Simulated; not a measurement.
# Band-structure calculation of PbO

PbO (8 atoms in the cell), computed with DFT LDA, scalar-relativistic, plane waves, PAW, no spin polarisation.

The structure derives from an entry of the Crystallography Open Database.

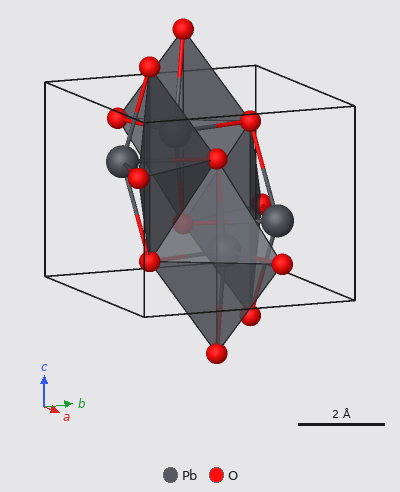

*The input geometry (polyhedral view of the cell of the calculation, seen slightly off an axis; polyhedra are completed across the faces of the cell). An atom can appear more than once, as a periodic image.*

The input:
```yaml
crystal:
  lattice:
    - [5.8023587843, 0.0, 0.0]
    - [0.0, 5.4164092791, 0.0]
    - [0.0, 0.0, 4.6493725995]
  atoms:
    - { symbol: Pb, position: [0.2341905586, -0.0076740281, 0.25] }
    - { symbol: Pb, position: [0.7658094414, 1.0076740281, 0.75] }
    - { symbol: Pb, position: [0.2341905586, 0.5076740281, 0.75] }
    - { symbol: Pb, position: [0.7658094414, 0.4923259719, 0.25] }
    - { symbol: O, position: [0.8627955965, 0.0909000872, 0.25] }
    - { symbol: O, position: [0.1372044035, 0.9090999128, 0.75] }
    - { symbol: O, position: [0.8627955965, 0.4090999128, 0.75] }
    - { symbol: O, position: [0.1372044035, 0.5909000872, 0.25] }
basis:
  ecutwfc: 420
kpoints:
  mp_grid: { grid: [6, 6, 6] }
  band_path:
    path:
      - [[0.0, 0.0, 0.0], [0.5, 0.0, 0.0], [0.5, 0.5, 0.0], [0.0, 0.5, 0.0], [0.0, 0.0, 0.0], [0.0, 0.0, 0.5], [0.5, 0.0, 0.5], [0.5, 0.5, 0.5], [0.0, 0.5, 0.5], [0.0, 0.0, 0.5]]
      - [[0.5, 0.0, 0.0], [0.5, 0.0, 0.5]]
      - [[0.0, 0.5, 0.0], [0.0, 0.5, 0.5]]
      - [[0.5, 0.5, 0.0], [0.5, 0.5, 0.5]]
    npoints: 14
hamiltonian:
  xc: lda
scf:
  occupations: { method: gaussian, width: 0.02 }
  n_extra_bands: 20
output:
  forces: true
  stress: true
  eigenvalues: true
  populations: true
  dos: { projected: true, de: 0.02, nscf_kmesh: { grid: [9, 9, 9] } }
  bader: true
  write_density: true
  write_potential: true
  elf: true
  volumetric_format: npy
```

Hardware: 4 threads of Intel Xeon @ 2.50GHz (Skylake/Cascade Lake), 189 GiB of memory available, shared host.

Launched with:
```bash
dft run input.yaml --threads 4 --pin off --max-ram 10240MiB --backend cpu --events-out ev --progress --plain --runs-dir out
```

Output:
```
scf.n_extra_bands = 20 over 40 filled bands (N_el = 80.0): the run solves 60 bands
Engine: dft, x86_64-unknown-linux-gnu
Pseudopotentials: kind: paw
Pseudopotential: Pb, paw, valence charge 14, recommended cutoff 420 eV (normal), Pb.paw
Pseudopotential: O, paw, valence charge 6, recommended cutoff 420 eV (normal), O.paw
Functional definition: SPW92
  exchange = slater_x
  correlation = pw_c
Crystal: 8 atoms, lattice volume = 146.120 Å³
Basis set: ecut = 420 eV, 2871 PW (Γ)
Bands: 60, of which v1, the nominal top of the filled ones, is band 40 counted from 1 (39 counted from 0)
Symmetry: 8 space group operations
Space group: Pbcm (ITA 57), of the structure as read, at distance tolerance 5.3e-5 Å
k-points: 64 of 216
Non-local potential: Pb, projectors of the file, l = 0: 2, l = 1: 2, l = 2: 2, l = 3: 2
Non-local potential: O, projectors of the file, l = 0: 2, l = 1: 2, l = 2: 1
PAW form: soft (Blöchl's): semilocal exchange-correlation on the pseudo side does not see the compensation charge
PAW frozen core: Pb, regenerated for the run's functional, and the local potential with it (the file was generated under x = pbe(κ = 0.804, μ = 0.2195149727645171), c = pbe(β = 0.06672455060314922))
PAW frozen core: O, regenerated for the run's functional, and the local potential with it (the file was generated under x = pbe(κ = 0.804, μ = 0.2195149727645171), c = pbe(β = 0.06672455060314922))
PAW one-centre angular grid: Pb, 590 points (default); XC on 64 Gauss nodes
PAW one-centre angular grid: O, 110 points (default); XC on 64 Gauss nodes
Initial density: superposition of atomic densities (neutral atoms: chi_scale 0, normalization atom), corrected by the library's trained network
Initial wavefunctions: pseudopotential atomic-orbital guess
Functional: x = slater, c = lda
SCF iter   1: F=—  HF=-48629.096209 eV  |F-HF|=—  |Δ(HF+E_count)|=         —  Δρ=1.58e-2  dr2=3.67e-1  ethr=1.77e-3  ⟨swp⟩=7.0  Hψ=19244  notcnv=0  defer=491
preconditioner: auto → Resta (q_TF=auto, 2.468 Å⁻¹)  ε∞=3.1  [insulator: Δε(μ)=1.864 eV  Ē_g=18.790 eV  σ=0.020 eV  W_gap=1.00  n_scr=34 (ndim 8)  ℏωp=27.5 eV  f_vac=0.000  D(μ)=0.00/eV (n_scr^D=0)  ε∞_Penn≈3.1]
SCF iter   2: F=—  HF=-48629.031714 eV  |F-HF|=—  |Δ(HF+E_count)|=   6.45e-2  Δρ=6.46e-3  dr2=7.20e-2  ethr=4.58e-4  ⟨swp⟩=2.0  Hψ=4767  notcnv=0  defer=935
SCF iter   3: F=—  HF=-48629.016229 eV  |F-HF|=—  |Δ(HF+E_count)|=   1.55e-2  Δρ=9.83e-4  dr2=1.78e-3  ethr=8.99e-5  ⟨swp⟩=2.1  Hψ=4032  notcnv=0  defer=935
SCF iter   4: F=—  HF=-48629.015807 eV  |F-HF|=—  |Δ(HF+E_count)|=   4.22e-4  Δρ=9.86e-5  dr2=1.18e-5  ethr=2.23e-6  ⟨swp⟩=2.0  Hψ=3996  notcnv=0  defer=935
SCF iter   5: F=—  HF=-48629.015808 eV  |F-HF|=—  |Δ(HF+E_count)|=   8.88e-7  Δρ=2.55e-5  dr2=7.29e-7  ethr=1.47e-8  ⟨swp⟩=2.1  Hψ=5457  notcnv=0  defer=935
SCF iter   6: F=-48629.015808 eV  HF=-48629.015808 eV  |F-HF|=3.91e-8  |Δ(HF+E_count)|=   1.05e-7  Δρ=5.84e-6  dr2=6.26e-8  ethr=1.25e-10  ⟨swp⟩=21.2  Hψ=35525  notcnv=0
SCF 1 converged in 6 iterations: F = -48629.015808 eV  dr2 = 6.26e-8
  greatest PAW one-centre occupation: 0.984 electrons in one spin orbital (limit 2), on the Pb atom at site 1 (counted from 0), in its partial waves of l = 2
```

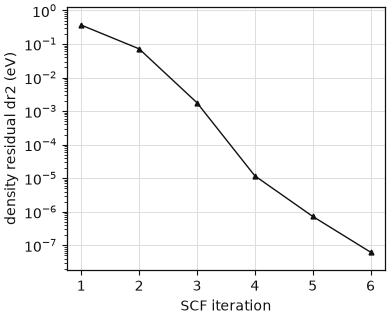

*Convergence of the self-consistent field: density residual dr2 against the SCF iteration.*

The residual falls at every step.

```
NSCF: frozen V_eff on 172 k-points
NSCF: frozen V_eff on 125 k-points
SCF converged after 6 iterations
Free energy (F): -48629.015808 eV
Harris-Foulkes:  -48629.015808 eV  (|F-HF|=3.91e-8)
Internal energy: -48629.015808 eV  (E = F + TS)
E sigma→0 (E₀):  -48629.015808 eV
Fermi energy:    9.667949 eV
--- Per-component energies (eV) ---
  E_band       = -148.835760
  E_kinetic    = 1855.115786
  E_local      = -5844.836351  (includes V_loc(G=0)·N_el)
  E_nonlocal   = 1620.015340
  E_hartree    = 2311.654542
  E_xc         = -1167.164045
  E_vxc        = -907.896540  (∫ρ·V_xc dr)
  E_paw        = -40999.687193  (= ΣΔE_a)
  E_vpaw       = -1494.550534  (= ΣTr[D̂ρ^β])
  E_aug_tail   = 0.009928  (compensation charges beyond the density's cutoff)
  E_ewald      = -6404.200646
  E_core_change = 0.076831  (= ΣΔE_core)
  E_smearing   = -0.000000  (= −TS)
  E_closure    = -0.000000  (closes the sum)
  Σ components = -48629.015808   (vs F -48629.015808, Δ=0.00e0)
--- Forces (eV/Å), atoms counted from 1 ---
  atom   1  Pb     0.00140909     0.00078746     0.00000000
  atom   2  Pb    -0.00140909    -0.00078746     0.00000000
  atom   3  Pb     0.00140909    -0.00078746     0.00000000
  atom   4  Pb    -0.00140909     0.00078746     0.00000000
  atom   5  O     -0.00100484     0.00135182     0.00000000
  atom   6  O      0.00100484    -0.00135182     0.00000000
  atom   7  O     -0.00100484    -0.00135182     0.00000000
  atom   8  O      0.00100484     0.00135182     0.00000000
  max |Σ_I F_I| component: 0.00e0 eV/Å
--- Stress (GPa, compression-positive) ---
       -0.005311       0.000000       0.000000
        0.000000       0.014576       0.000000
        0.000000       0.000000      -0.004055
  P = ⅓ Tr σ = 0.0017 GPa (0.017 kbar)
--- Band table (eV; the first three rows and the last of 64) ---
  k-point 0: bands = ["-9.0352", "-8.8631", "-8.7416", "-8.6417", "-6.7750", "-6.7084", "-6.7079", "-6.6988", "-6.6692", "-6.6074", "-6.5939", "-6.5338", "-6.5099", "-6.4881", "-6.4484", "-6.4424", "-6.4224", "-6.3991", "-6.3948", "-6.3642", "-6.3459", "-5.2890", "-5.2578", "-5.1035", "1.7085", "2.1655", "2.3526", "3.1111", "3.8258", "4.4186", "4.5042", "5.6344", "5.9135", "6.5160", "6.5661", "6.6998", "7.2498", "7.3773", "8.2543", "8.5850", "12.0062", "12.6063", "13.1936", "13.9965", "14.2281", "14.7519", "15.9530", "16.0530", "16.6320", "16.9046", "17.5254", "17.5738", "18.0643", "18.5635", "18.6407", "19.3761", "19.9009", "20.8327", "20.8479", "21.6682"]
  k-point 1: bands = ["-8.9610", "-8.8195", "-8.7114", "-8.6211", "-6.7529", "-6.6989", "-6.6939", "-6.6837", "-6.6557", "-6.6008", "-6.5978", "-6.5396", "-6.5179", "-6.4977", "-6.4597", "-6.4424", "-6.4245", "-6.4184", "-6.4051", "-6.3930", "-6.3418", "-5.3075", "-5.2809", "-5.2729", "1.5059", "1.8111", "2.3075", "2.4598", "4.4273", "4.5363", "4.8272", "6.0609", "6.2216", "6.3815", "6.5577", "6.6544", "7.2733", "7.7928", "8.0341", "8.5971", "12.0608", "12.7822", "13.0661", "13.9551", "14.1552", "14.6624", "15.2905", "15.9846", "16.2059", "16.6847", "16.7716", "17.0256", "18.1796", "19.3791", "19.4624", "20.0593", "20.2868", "20.4105", "21.5063", "22.3498"]
  k-point 2: bands = ["-8.7872", "-8.7219", "-8.6559", "-8.5929", "-6.6912", "-6.6747", "-6.6654", "-6.6349", "-6.6257", "-6.6083", "-6.5745", "-6.5496", "-6.5295", "-6.5214", "-6.4903", "-6.4763", "-6.4575", "-6.4361", "-6.4352", "-6.4299", "-6.2956", "-5.6769", "-5.3481", "-5.3330", "1.1463", "1.2655", "1.9991", "2.1285", "4.7336", "4.7579", "5.7559", "6.0073", "6.2661", "6.4981", "7.0191", "7.0627", "7.5848", "7.6634", "8.1860", "8.6091", "12.2736", "13.1101", "13.2957", "13.3608", "14.1702", "14.2385", "14.5223", "14.9946", "15.3169", "16.1336", "16.5898", "16.9461", "18.4105", "19.3613", "20.2805", "21.0025", "21.5575", "21.7970", "22.3217", "22.8813"]
  k-point 63: bands = ["-8.5819", "-8.5819", "-8.5819", "-8.5819", "-6.6814", "-6.6814", "-6.6814", "-6.6814", "-6.6073", "-6.6073", "-6.6073", "-6.6073", "-6.4653", "-6.4653", "-6.4653", "-6.4653", "-6.4102", "-6.4102", "-6.4102", "-6.4102", "-5.8744", "-5.8744", "-5.8744", "-5.8744", "1.1145", "1.1145", "1.1145", "1.1145", "6.3412", "6.3412", "6.3412", "6.3412", "7.1383", "7.1383", "7.1383", "7.1383", "8.0661", "8.0661", "8.0661", "8.0661", "11.1531", "11.1531", "11.1531", "11.1531", "15.6759", "15.6759", "15.6759", "15.6759", "16.5895", "16.5895", "16.5895", "16.5895", "19.3145", "19.3145", "19.3145", "19.3145", "20.8868", "20.8868", "20.8868", "20.8868"]
--- Löwdin populations: 8 sites ---
  site symbol       q [e]
     0     Pb     13.1883
     1     Pb     13.1883
     2     Pb     13.1883
     3     Pb     13.1883
     4      O      6.7301
     5      O      6.7301
     6      O      6.7301
     7      O      6.7301
  spilling = 0.004082 (of n_electrons = 80.000000)
--- Bader charges: 8 sites ---
  site symbol  charge [e]  shift [e]
     0     Pb      1.1554     0.0000
     1     Pb      1.1554     0.0000
     2     Pb      1.1554     0.0000
     3     Pb      1.1554     0.0000
     4      O     -1.1554     0.0000
     5      O     -1.1554     0.0000
     6      O     -1.1554     0.0000
     7      O     -1.1554     0.0000
  estimated error of the sums over rays = 2.9e-4 e
```

File bader_charges.tsv:
```
# site	symbol	x_ang	y_ang	z_ang	partial_charge_e	electrons	volume_ang3	relative_density_drop	shared_charge_e	partial_wave_shift_e
# quadrature_error_electrons = 2.9e-4
0	Pb	1.3589	-0.0416	1.1623	1.15541	80.84459	23.65	-	1.15541	0.00003
1	Pb	4.4435	5.4580	3.4870	1.15541	80.84459	23.65	-	1.15541	0.00003
2	Pb	1.3589	2.7498	3.4870	1.15543	80.84457	23.65	-	1.15543	0.00003
3	Pb	4.4435	2.6666	1.1623	1.15542	80.84458	23.65	-	1.15542	0.00003
4	O	5.0062	0.4924	1.1623	-1.15543	9.15543	12.88	-	-1.15543	0.00003
5	O	0.7961	4.9241	3.4870	-1.15542	9.15542	12.88	-	-1.15542	0.00003
6	O	5.0062	2.2159	3.4870	-1.15541	9.15541	12.88	-	-1.15541	0.00003
7	O	0.7961	3.2006	1.1623	-1.15542	9.15542	12.88	-	-1.15542	0.00003
```

File populations.tsv:
```
# site	symbol	l	j	q
# orbitals = lowdin
# n_electrons = 80.000000
# spilling = 0.004082
0	Pb	0_6S	-	1.746134
0	Pb	1_6P	-	1.455346
0	Pb	2_5D	-	9.986793
1	Pb	0_6S	-	1.746134
1	Pb	1_6P	-	1.455346
1	Pb	2_5D	-	9.986793
2	Pb	0_6S	-	1.746134
2	Pb	1_6P	-	1.455346
2	Pb	2_5D	-	9.986793
3	Pb	0_6S	-	1.746134
3	Pb	1_6P	-	1.455346
3	Pb	2_5D	-	9.986793
4	O	0_2S	-	1.787994
4	O	1_2P	-	4.942086
5	O	0_2S	-	1.787994
5	O	1_2P	-	4.942086
6	O	0_2S	-	1.787994
6	O	1_2P	-	4.942086
7	O	0_2S	-	1.787994
7	O	1_2P	-	4.942086
```

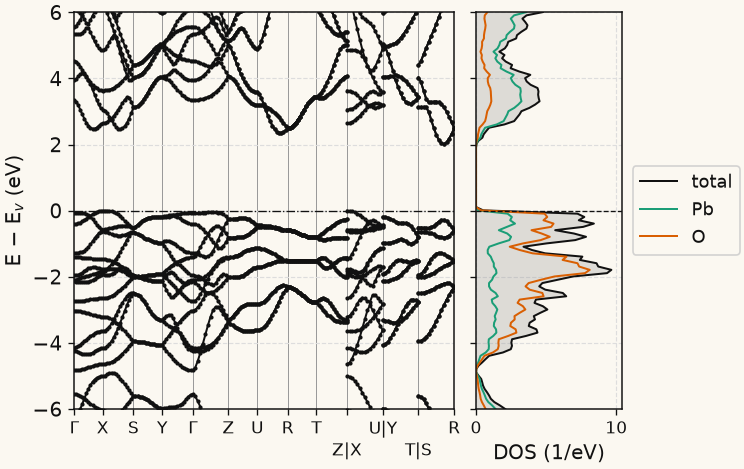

*Band structure along Γ–X–S–Y–Γ–Z–U–R–T–Z|X–U|Y–T|S–R and density of states (projected on Löwdin-orthogonalised atomic shells), with energies from the valence-band top.*

There is a gap of 2.01 eV on this path, indirect, from X to between S and R.

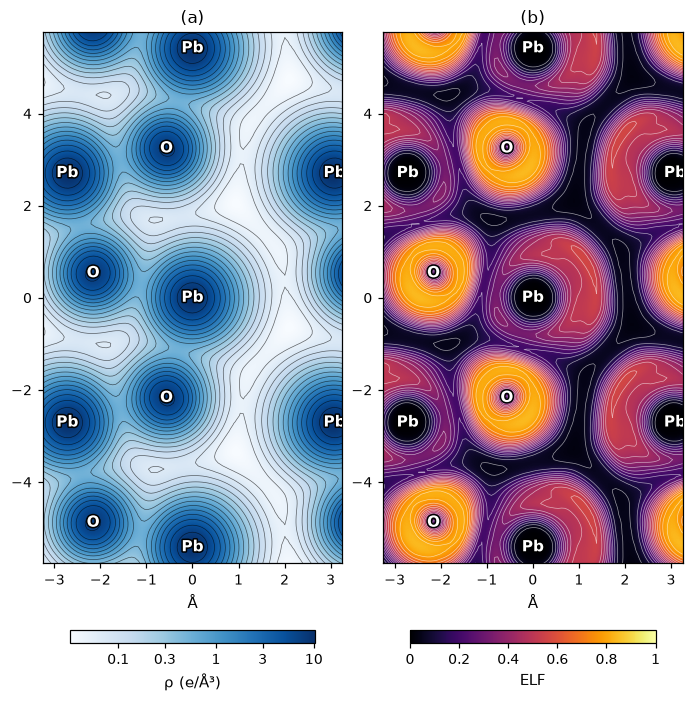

*(a) valence electron density; (b) ELF on the (001) plane of the conventional cell.*

Atoms in the plane: Pb and O. Pb–O (2.22 Å): the density is about 0.57 e/Å³ at the midpoint; the ELF peaks at about 0.80 in the valence shell of O, 0.6 Å from its nucleus, and drops to about 0.20 between the two atoms. Away from the nuclei the density in this plane falls to 0.03 e/Å³ at its lowest. Core electrons are frozen (PAW), so the fields are smoothed inside the atomic spheres.

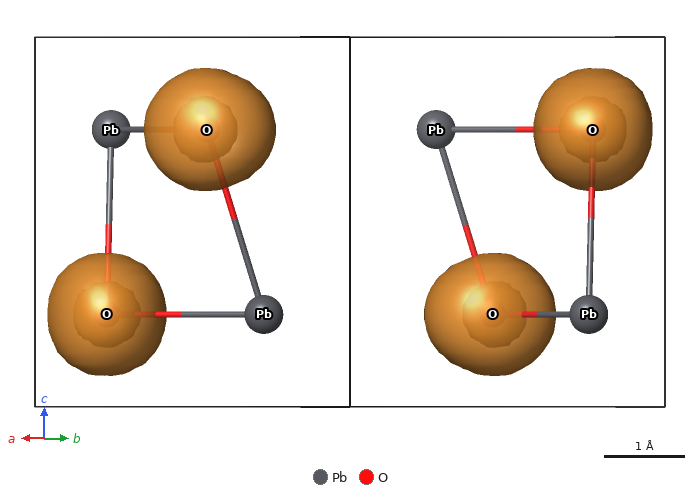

*Isosurface of the electron localisation function at 0.75 (orange), seen along [110]. Core shells and regions of very low density are left out. Sticks mark near contacts. The outline is the cell set on symmetry axes.*

Values along the shortest contacts: Pb–O (2.22 Å): the ELF peaks at about 0.80 in the valence shell of O, 0.6 Å from its nucleus, and drops to about 0.20 between the two atoms. Pb–O (2.43 Å): the ELF is about 0.15 at the midpoint.

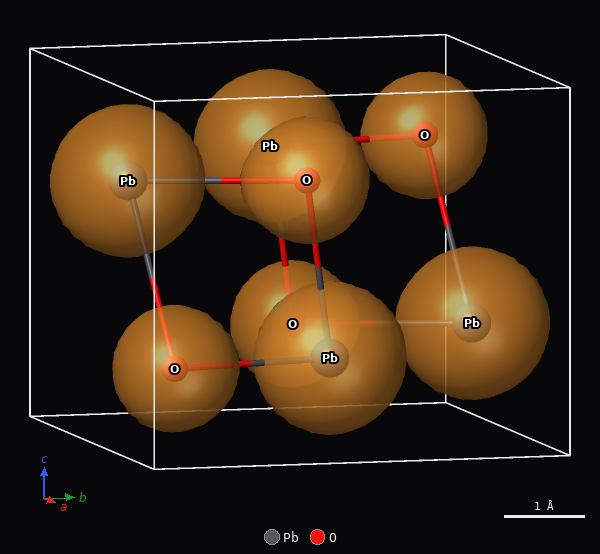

*Isosurface of the valence pseudo-density at 0.8 e/Å³ (orange), seen slightly off an axis. Sticks mark near contacts. The outline is the cell set on symmetry axes.*

At this value the density breaks into separate islands; it holds about 70 % of the electrons treated as valence (semicore included). It is pinched off along the Pb–O (2.22 Å) and Pb–O (2.43 Å) contacts. On the grid the lowest density along these lines, outside the cores, is 0.55 e/Å³ (Pb–O, 2.22 Å) and 0.35 e/Å³ (Pb–O, 2.43 Å).

Results in brief:

| quantity | value |
| --- | --- |
| outcome | converged |
| space group (tolerance 0.01 Å) | Pbcm (57) |
| electrons treated | 80 |
| free energy | −48629.0158 eV |
| Fermi energy | 9.668 eV |
| gap on the k-point mesh | 2.02 eV |
| gap on the band path | 2.01 eV |
| pressure | 0.00 GPa |
| largest force (length of the vector) | 0.002 eV/Å |
| wall time | 93 s (CPU time 6 min) |
| peak memory | 1.1 GiB |

Remarks:

Spin–orbit coupling is left out, which matters for Pb.
